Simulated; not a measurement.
# NH3 (singlet): from Hartree-Fock to the top rungs at distance N1–H4 = 2.233 Å, 6-31G

How much of the correlation energy of NH3 (singlet) does each wave-function method recover here?

Program: an electronic-structure code, Gaussian basis. Level of theory: 6-31G, core rule «outside noble gas», up to 1 orbitals frozen. These are calculated values, not measurements.

The runs, in order: UHF; CCSD(T) on RHF; CCSD(T) on UHF; BCCD(T) on RHF; CISD; CCSDT(Q) on RHF; CCSDT(Q) on UHF; CISDTQ; CCSDTQ on RHF; CCSDTQ on UHF; CASSCF and MRCISD+Q, 2 electrons in 2 orbitals; CASSCF and NEVPT2, 2 electrons in 2 orbitals; CASSCF and MRCISD+Q, 8 electrons in 7 orbitals; CASSCF and NEVPT2, 8 electrons in 7 orbitals; Full CI.

15 further runs of the same task are left out: 2 for a known fault of the program, 10 that didn't finish, 3 set aside as unsound or not needed.

## Step 1: The system

The geometry derives from a PBE0/def2-TZVP stationary point (not a proven minimum). One bond is set to the value named and the two fragments are kept rigid.

4 atoms, charge 0, spin multiplicity 1.

Atoms are counted from 1 here; the program's logs count them from 0.

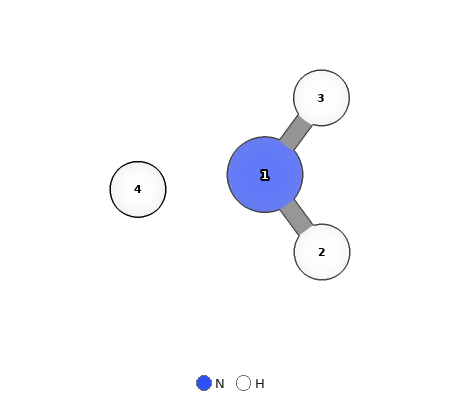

The geometry (nitrogen blue, hydrogen white); atoms are numbered from 1 in the order of the file.

Geometry (Å):

```tsv
atom	x (Å)	y (Å)	z (Å)
N1	0.0332	0.0584	-0.0934
H2	0.9714	0.0715	0.2870
H3	-0.4497	0.8667	0.2788
H4	-0.9837	-1.7503	0.7316
```

In the tables R marks a restricted determinant and U an unrestricted one; 'valence' is the active space of 8 electrons in 7 orbitals; 'pair' is the active space of 2 electrons in 2 orbitals; energies count from the table's Hartree-Fock row.

## Step 2: UHF

Input file in.yaml:

```yaml
crystal:
  periodic: [false, false, false]
  atoms:
    - {symbol: N, position_ang: [0.033244, 0.058442, -0.093365]}
    - {symbol: H, position_ang: [0.971431, 0.071466, 0.287047]}
    - {symbol: H, position_ang: [-0.449702, 0.866723, 0.278819]}
    - {symbol: H, position_ang: [-0.983700, -1.750313, 0.731571]}
basis:
  gaussian: {orbitals: 6-31G}
magnetization: {spin_polarized: true, initial_magnetization: 0}
hamiltonian: {xc: hf}
output: {orbitals: {seedname: orbitals}}
```

Command:

```bash
> dft run in.yaml --threads 1 --pin off --events-out ev --progress --plain --max-ram 2393MiB
```

Standard output:

```text
Functional definition: HF
  name "HF"
  cite "Fock, Z. Phys. 61, 126 (1930) doi:10.1007/BF01340294"
  parent pbe
  exchange = exact_x
  correlation = 0
228 factors; integrals over basis functions are off by at most 3.0e-4 eV
mean field evaluation 1: about -1517.4780 eV, gradient 2.5e1 eV
mean field evaluation 2: about -1517.4770 eV, gradient 2.5e1 eV
mean field evaluation 4: about -1521.8613 eV, gradient 3.0e0 eV
mean field evaluation 8: about -1521.9448 eV, gradient 4.9e-4 eV
mean field evaluation 16: about -1524.7106 eV, gradient 8.3e-3 eV
mean field evaluation 32: about -1524.7094 eV, gradient 7.6e-6 eV
mean field evaluation 64: about -1522.8302 eV, gradient 7.9e-1 eV
mean field -1524.70936874 eV, -56.0320358160 hartree, gradient 1.4e-5 eV, S^2 0.946392; 3 other end points of the search recorded, 0 dependent functions left out
reference -1524.70936874 eV, -56.0320358160 hartree; 5, 5 occupied and 10, 10 virtual orbitals, 228 factors
Total energy: -1524.70936874 eV, -56.0320358160 hartree
```

Wall time 0.09 s (1 thread of Arm Neoverse V2, shared host).

From the report: ⟨S²⟩ of the determinant 0.946 (pure singlet: 0.00). The determinant is far from a pure spin state, so its energy mixes those of several spin states (harmless only where they are near-degenerate, as at dissociation).

The unrestricted solution breaks the spin symmetry, so the restricted determinant is unstable here.

## Step 3: CCSD(T) on RHF

Changes to in.yaml since step 2:

```diff
@@ -9,4 +9,4 @@
   gaussian: {orbitals: 6-31G}
-magnetization: {spin_polarized: true, initial_magnetization: 0}
-hamiltonian: {xc: hf}
-output: {orbitals: {seedname: orbitals}}
+magnetization: {spin_polarized: false}
+correlation: {method: ccsd_t, electrons: outside_noble_gas}
+output: {forces: true}
```

Same command.

Standard output, cut to the lines that bear on the results:

```text
Functional definition: HF
  name "HF"
  cite "Fock, Z. Phys. 61, 126 (1930) doi:10.1007/BF01340294"
  parent pbe
[...]
228 factors; integrals over basis functions are off by at most 3.0e-4 eV
[...]
mean field -1521.94480368 eV, -55.9304399240 hartree, gradient 4.5e-6 eV, S^2 0.000000; 0 other end points of the search recorded, 0 dependent functions left out; unrestricted orbitals would lower it
[...]
unrestricted determinant -1524.70936874 eV, -56.0320358160 hartree, S^2 0.9464
1 core orbitals not correlated: weight in the atoms' cores, before any rotation towards them, 1.000 or more for the frozen orbitals, at most 0.000 for the correlated occupied ones
reference -1521.94480368 eV, -55.9304399240 hartree; 4, 4 occupied and 10, 10 virtual orbitals, 228 factors
second order -4.38528372 eV of doubles, -0.00000000 eV of singles
cycle   1  -4.45577875 eV  change   -7.1e-1 eV  update   1.2e-1
[...]
cycle  16  -5.60876740 eV  change    9.1e-7 eV  update   3.5e-7
perturbative correction -0.26181455 eV, -0.0096215071 hartree
WARN: these amplitudes may be one of several solutions (largest doubles amplitude 0.51, level shift 3.76 eV)
[...]
Total energy: -1527.81538563 eV, -56.1461798313 hartree
Atom 0 at     0.033244     0.058442    -0.093365 Å, force    -0.632616    -1.143825    -1.288884 eV/Å
Atom 1 at     0.971431     0.071466     0.287047 Å, force     1.032550    -0.363481     0.709900 eV/Å
Atom 2 at    -0.449702     0.866723     0.278819 Å, force    -0.856091     0.693392     0.698966 eV/Å
Atom 3 at    -0.983700    -1.750313     0.731571 Å, force     0.456156     0.813915    -0.119982 eV/Å
Dipole moment:     0.178016     0.321494     0.326362 e Å
```

Run time: 0.24 s. Hardware: 1 thread of Arm Neoverse V2, shared host.

From the report: correlation -5.8706 eV; T1 0.040; largest double amplitude 0.51. The report flags that the cluster equations may have other roots.

## Step 4: CCSD(T) on UHF

Changes to in.yaml since step 3:

```diff
@@ -9,3 +9,3 @@
   gaussian: {orbitals: 6-31G}
-magnetization: {spin_polarized: false}
+magnetization: {spin_polarized: true, initial_magnetization: 0}
 correlation: {method: ccsd_t, electrons: outside_noble_gas}
```

Launched as before.

Standard output, cut to the lines that bear on the results:

```text
Functional definition: HF
  name "HF"
  cite "Fock, Z. Phys. 61, 126 (1930) doi:10.1007/BF01340294"
  parent pbe
[...]
228 factors; integrals over basis functions are off by at most 3.0e-4 eV
[...]
mean field -1524.70936874 eV, -56.0320358160 hartree, gradient 2.1e-6 eV, S^2 0.946393; 10 other end points of the search recorded, 0 dependent functions left out
determinant -1524.70936874 eV, -56.0320358160 hartree, with singles and doubles -1527.51053779 eV, -56.1349768801 hartree
determinant -1522.80372103 eV, -55.9620045543 hartree, with singles and doubles -1525.56225832 eV, -56.0633789301 hartree
determinant -1521.94480368 eV, -55.9304399240 hartree, with singles and doubles -1527.48223125 eV, -56.1339366339 hartree
determinant -1524.70936874 eV, -56.0320358160 hartree, with singles and doubles -1527.59450450 eV, -56.1380625995 hartree
[...]
1 core orbitals not correlated: weight in the atoms' cores, before any rotation towards them, 1.000 or more for the frozen orbitals, at most 0.000 for the correlated occupied ones
reference -1524.70936874 eV, -56.0320358160 hartree; 4, 4 occupied and 10, 10 virtual orbitals, 228 factors
second order -2.37337043 eV of doubles, -0.00000000 eV of singles
cycle   1  -2.88513447 eV  change    1.3e-6 eV  update   2.3e-6
[...]
cycle   7  -2.88512043 eV  change    1.8e-6 eV  update   7.9e-7
perturbative correction -0.08317642 eV, -0.0030566770 hartree
[...]
Total energy: -1527.67766558 eV, -56.1411187131 hartree
Atom 0 at     0.033244     0.058442    -0.093365 Å, force    -0.703985    -1.270422    -1.197887 eV/Å
Atom 1 at     0.971431     0.071466     0.287047 Å, force     0.960765    -0.388164     0.706076 eV/Å
Atom 2 at    -0.449702     0.866723     0.278819 Å, force    -0.839549     0.619281     0.695653 eV/Å
Atom 3 at    -0.983700    -1.750313     0.731571 Å, force     0.582769     1.039305    -0.203842 eV/Å
Dipole moment:     0.158557     0.286892     0.342988 e Å
```

Run time: 0.57 s. Hardware: 1 thread of Arm Neoverse V2, shared host.

From the report: ⟨S²⟩ of the determinant 0.946 (pure singlet: 0.00); correlation -2.9683 eV; T1 0.046; largest double amplitude 0.26. The determinant is far from a pure spin state, so its energy mixes those of several spin states (harmless only where they are near-degenerate, as at dissociation).

## Step 5: BCCD(T) on RHF

Changes to in.yaml since step 4:

```diff
@@ -9,4 +9,3 @@
   gaussian: {orbitals: 6-31G}
-magnetization: {spin_polarized: true, initial_magnetization: 0}
-correlation: {method: ccsd_t, electrons: outside_noble_gas}
-output: {forces: true}
+magnetization: {spin_polarized: false}
+correlation: {method: bccd_t, electrons: outside_noble_gas}
```

Same command.

Standard output, cut to the lines that bear on the results:

```text
Functional definition: HF
  name "HF"
  cite "Fock, Z. Phys. 61, 126 (1930) doi:10.1007/BF01340294"
  parent pbe
[...]
228 factors; integrals over basis functions are off by at most 3.0e-4 eV
[...]
mean field -1521.94480368 eV, -55.9304399240 hartree, gradient 4.5e-6 eV, S^2 0.000000; 0 other end points of the search recorded, 0 dependent functions left out; unrestricted orbitals would lower it
[...]
unrestricted determinant -1524.70936874 eV, -56.0320358160 hartree, S^2 0.9464
1 core orbitals not correlated: weight in the atoms' cores, before any rotation towards them, 1.000 or more for the frozen orbitals, at most 0.000 for the correlated occupied ones
reference -1521.94480368 eV, -55.9304399240 hartree; 4, 4 occupied and 10, 10 virtual orbitals, 228 factors
second order -4.38528372 eV of doubles, -0.00000000 eV of singles
cycle   1  -4.49066943 eV  change   -7.5e-1 eV  update   1.2e-1
[...]
cycle  15  -5.60632760 eV  change    3.3e-6 eV  update   1.7e-6
perturbative correction -0.24648297 eV, -0.0090580821 hartree
WARN: these amplitudes may be one of several solutions (largest doubles amplitude 0.50, level shift 3.76 eV)
Total energy: -1527.79761425 eV, -56.1455267451 hartree
```

It took 0.36 s on 1 thread of Arm Neoverse V2, shared host.

From the report: correlation -5.8528 eV; largest double amplitude 0.50. The report flags that the cluster equations may have other roots.

## Step 6: CISD

Changes to in.yaml since step 5:

```diff
@@ -9,3 +9,2 @@
   gaussian: {orbitals: 6-31G}
-magnetization: {spin_polarized: false}
-correlation: {method: bccd_t, electrons: outside_noble_gas}
+correlation: {active_space: {ras: {orbitals: [4, 0, 10], electrons: 8, max_holes: 2, max_particles: 2}, fixed_orbitals: true}}
```

Launched as before.

Standard output:

```text
Functional definition: HF
  name "HF"
  cite "Fock, Z. Phys. 61, 126 (1930) doi:10.1007/BF01340294"
  parent pbe
  exchange = exact_x
  correlation = 0
228 factors; integrals over basis functions are off by at most 3.0e-4 eV
mean field evaluation 1: about -1517.4780 eV, gradient 3.5e1 eV
mean field evaluation 2: about -1517.4770 eV, gradient 3.5e1 eV
mean field evaluation 4: about -1521.8613 eV, gradient 4.3e0 eV
mean field evaluation 8: about -1521.9448 eV, gradient 6.7e-4 eV
mean field -1521.94480368 eV, -55.9304399240 hartree, gradient 4.5e-6 eV, S^2 0.000000; 0 other end points of the search recorded, 0 dependent functions left out
reference -1521.94480368 eV, -55.9304399240 hartree; 5, 5 occupied and 10, 10 virtual orbitals, 228 factors
state -1526.99623172 eV, -56.1160764806 hartree
Total energy: -1526.99623172 eV, -56.1160764806 hartree
```

Run time: 0.18 s. Hardware: 1 thread of Arm Neoverse V2, shared host.

From the report: 1,151 determinants.

## Step 7: CCSDT(Q) on RHF

Changes to in.yaml since step 6:

```diff
@@ -9,2 +9,3 @@
   gaussian: {orbitals: 6-31G}
-correlation: {active_space: {ras: {orbitals: [4, 0, 10], electrons: 8, max_holes: 2, max_particles: 2}, fixed_orbitals: true}}
+magnetization: {spin_polarized: false}
+correlation: {method: ccsdt_q, electrons: outside_noble_gas}
```

Launched as before.

Standard output, cut to the lines that bear on the results:

```text
Functional definition: HF
  name "HF"
  cite "Fock, Z. Phys. 61, 126 (1930) doi:10.1007/BF01340294"
  parent pbe
[...]
343 factors; integrals over basis functions are off by at most 2.3e-8 eV
[...]
mean field -1521.94476819 eV, -55.9304386196 hartree, gradient 4.5e-6 eV, S^2 0.000000; 0 other end points of the search recorded, 0 dependent functions left out; unrestricted orbitals would lower it
[...]
unrestricted determinant -1524.70936527 eV, -56.0320356887 hartree, S^2 0.9464
1 core orbitals not correlated: weight in the atoms' cores, before any rotation towards them, 1.000 or more for the frozen orbitals, at most 0.000 for the correlated occupied ones
reference -1521.94476819 eV, -55.9304386196 hartree; 4, 4 occupied and 10, 10 virtual orbitals, 343 factors
second order -4.38535464 eV of doubles, -0.00000000 eV of singles
cycle   1  -4.45580721 eV  change   -7.1e-1 eV  update   1.2e-1
[...]
cycle  22  -5.82375340 eV  change    2.2e-7 eV  update   2.9e-8
perturbative correction -0.02243794 eV, -0.0008245791 hartree
WARN: these amplitudes may be one of several solutions (largest doubles amplitude 0.55, level shift 3.76 eV)
Total energy: -1527.79095953 eV, -56.1452821887 hartree
```

It took 0.84 s on 1 thread of Arm Neoverse V2, shared host.

From the report: correlation -5.8462 eV; T1 0.043; largest double amplitude 0.55. The report flags that the cluster equations may have other roots.

## Step 8: CCSDT(Q) on UHF

Changes to in.yaml since step 7:

```diff
@@ -9,3 +9,3 @@
   gaussian: {orbitals: 6-31G}
-magnetization: {spin_polarized: false}
+magnetization: {spin_polarized: true, initial_magnetization: 0}
 correlation: {method: ccsdt_q, electrons: outside_noble_gas}
```

Same command.

Standard output, cut to the lines that bear on the results:

```text
Functional definition: HF
  name "HF"
  cite "Fock, Z. Phys. 61, 126 (1930) doi:10.1007/BF01340294"
  parent pbe
[...]
343 factors; integrals over basis functions are off by at most 2.3e-8 eV
[...]
mean field -1524.70936527 eV, -56.0320356887 hartree, gradient 2.1e-6 eV, S^2 0.946393; 10 other end points of the search recorded, 0 dependent functions left out
determinant -1524.70936527 eV, -56.0320356887 hartree, with singles and doubles -1527.51053513 eV, -56.1349767823 hartree
determinant -1522.80373667 eV, -55.9620051293 hartree, with singles and doubles -1525.56228604 eV, -56.0633799487 hartree
determinant -1521.94476819 eV, -55.9304386196 hartree, with singles and doubles -1527.48221677 eV, -56.1339361017 hartree
determinant -1524.70936527 eV, -56.0320356887 hartree, with singles and doubles -1527.59449341 eV, -56.1380621922 hartree
determinant -1521.94476819 eV, -55.9304386196 hartree, with singles and doubles -1527.55355357 eV, -56.1365576809 hartree
1 core orbitals not correlated: weight in the atoms' cores, before any rotation towards them, 1.000 or more for the frozen orbitals, at most 0.000 for the correlated occupied ones
reference -1524.70936527 eV, -56.0320356887 hartree; 4, 4 occupied and 10, 10 virtual orbitals, 343 factors
second order -2.37341080 eV of doubles, -0.00000000 eV of singles
cycle   1  -2.63172516 eV  change   -2.6e-1 eV  update   4.1e-2
[...]
cycle  37  -3.06188430 eV  change   -8.6e-8 eV  update   4.9e-8
perturbative correction -0.02119605 eV, -0.0007789404 hartree
WARN: these amplitudes may be one of several solutions (largest doubles amplitude 0.57, level shift 0.00 eV)
Total energy: -1527.79244562 eV, -56.1453368015 hartree
```

Run time: 2.4 s. Hardware: 1 thread of Arm Neoverse V2, shared host.

From the report: ⟨S²⟩ of the determinant 0.946 (pure singlet: 0.00); correlation -3.0831 eV; T1 0.090; largest double amplitude 0.57. The determinant is far from a pure spin state, so its energy mixes those of several spin states (harmless only where they are near-degenerate, as at dissociation). The report flags that the cluster equations may have other roots.

## Step 9: CISDTQ

Changes to in.yaml since step 8:

```diff
@@ -9,3 +9,2 @@
   gaussian: {orbitals: 6-31G}
-magnetization: {spin_polarized: true, initial_magnetization: 0}
-correlation: {method: ccsdt_q, electrons: outside_noble_gas}
+correlation: {active_space: {ras: {orbitals: [4, 0, 10], electrons: 8, max_holes: 4, max_particles: 4}, fixed_orbitals: true}}
```

Launched as before.

Standard output:

```text
Functional definition: HF
  name "HF"
  cite "Fock, Z. Phys. 61, 126 (1930) doi:10.1007/BF01340294"
  parent pbe
  exchange = exact_x
  correlation = 0
228 factors; integrals over basis functions are off by at most 3.0e-4 eV
mean field evaluation 1: about -1517.4780 eV, gradient 3.5e1 eV
mean field evaluation 2: about -1517.4770 eV, gradient 3.5e1 eV
mean field evaluation 4: about -1521.8613 eV, gradient 4.3e0 eV
mean field evaluation 8: about -1521.9448 eV, gradient 6.7e-4 eV
mean field -1521.94480368 eV, -55.9304399240 hartree, gradient 4.5e-6 eV, S^2 0.000000; 0 other end points of the search recorded, 0 dependent functions left out
reference -1521.94480368 eV, -55.9304399240 hartree; 5, 5 occupied and 10, 10 virtual orbitals, 228 factors
state -1527.75214828 eV, -56.1438559018 hartree
Total energy: -1527.75214828 eV, -56.1438559018 hartree
```

Run time: 0.48 s. Hardware: 1 thread of Arm Neoverse V2, shared host.

From the report: 68,449 determinants.

## Step 10: CCSDTQ on RHF

Changes to in.yaml since step 9:

```diff
@@ -9,2 +9,3 @@
   gaussian: {orbitals: 6-31G}
-correlation: {active_space: {ras: {orbitals: [4, 0, 10], electrons: 8, max_holes: 4, max_particles: 4}, fixed_orbitals: true}}
+magnetization: {spin_polarized: false}
+correlation: {method: ccsdtq, electrons: outside_noble_gas}
```

Launched as before.

Standard output, cut to the lines that bear on the results:

```text
Functional definition: HF
  name "HF"
  cite "Fock, Z. Phys. 61, 126 (1930) doi:10.1007/BF01340294"
  parent pbe
[...]
343 factors; integrals over basis functions are off by at most 2.3e-8 eV
[...]
mean field -1521.94476819 eV, -55.9304386196 hartree, gradient 4.5e-6 eV, S^2 0.000000; 0 other end points of the search recorded, 0 dependent functions left out; unrestricted orbitals would lower it
[...]
unrestricted determinant -1524.70936527 eV, -56.0320356887 hartree, S^2 0.9464
1 core orbitals not correlated: weight in the atoms' cores, before any rotation towards them, 1.000 or more for the frozen orbitals, at most 0.000 for the correlated occupied ones
reference -1521.94476819 eV, -55.9304386196 hartree; 4, 4 occupied and 10, 10 virtual orbitals, 343 factors
second order -4.38535464 eV of doubles, -0.00000000 eV of singles
cycle   1  -4.45580674 eV  change   -7.1e-1 eV  update   1.2e-1
[...]
cycle  19  -5.83969381 eV  change   -3.3e-8 eV  update   2.3e-7
WARN: these amplitudes may be one of several solutions (largest doubles amplitude 0.55, level shift 3.76 eV)
Total energy: -1527.78446199 eV, -56.1450434088 hartree
```

Wall time 3.6 s (1 thread of Arm Neoverse V2, shared host).

From the report: correlation -5.8397 eV; T1 0.044; largest double amplitude 0.55. The report flags that the cluster equations may have other roots.

## Step 11: CCSDTQ on UHF

Changes to in.yaml since step 10:

```diff
@@ -9,3 +9,3 @@
   gaussian: {orbitals: 6-31G}
-magnetization: {spin_polarized: false}
+magnetization: {spin_polarized: true, initial_magnetization: 0}
 correlation: {method: ccsdtq, electrons: outside_noble_gas}
```

The command is unchanged.

Standard output, cut to the lines that bear on the results:

```text
Functional definition: HF
  name "HF"
  cite "Fock, Z. Phys. 61, 126 (1930) doi:10.1007/BF01340294"
  parent pbe
[...]
343 factors; integrals over basis functions are off by at most 2.3e-8 eV
[...]
mean field -1524.70936527 eV, -56.0320356887 hartree, gradient 2.1e-6 eV, S^2 0.946393; 10 other end points of the search recorded, 0 dependent functions left out
determinant -1524.70936527 eV, -56.0320356887 hartree, with singles and doubles -1527.51053513 eV, -56.1349767823 hartree
determinant -1522.80373667 eV, -55.9620051293 hartree, with singles and doubles -1525.56228604 eV, -56.0633799487 hartree
determinant -1521.94476819 eV, -55.9304386196 hartree, with singles and doubles -1527.48221677 eV, -56.1339361017 hartree
determinant -1524.70936527 eV, -56.0320356887 hartree, with singles and doubles -1527.59449341 eV, -56.1380621922 hartree
determinant -1521.94476819 eV, -55.9304386196 hartree, with singles and doubles -1527.55355357 eV, -56.1365576809 hartree
1 core orbitals not correlated: weight in the atoms' cores, before any rotation towards them, 1.000 or more for the frozen orbitals, at most 0.000 for the correlated occupied ones
reference -1524.70936527 eV, -56.0320356887 hartree; 4, 4 occupied and 10, 10 virtual orbitals, 343 factors
second order -2.37341080 eV of doubles, -0.00000000 eV of singles
cycle   1  -2.63172511 eV  change   -2.6e-1 eV  update   4.1e-2
[...]
cycle  39  -3.07531065 eV  change    1.3e-7 eV  update   8.8e-8
WARN: these amplitudes may be one of several solutions (largest doubles amplitude 0.58, level shift 0.00 eV)
Total energy: -1527.78467592 eV, -56.1450512705 hartree
```

Wall time 19 s (1 thread of Arm Neoverse V2, shared host).

From the report: ⟨S²⟩ of the determinant 0.946 (pure singlet: 0.00); correlation -3.0753 eV; T1 0.093; largest double amplitude 0.58. The determinant is far from a pure spin state, so its energy mixes those of several spin states (harmless only where they are near-degenerate, as at dissociation). The report flags that the cluster equations may have other roots.

[end of part 1 of 2]
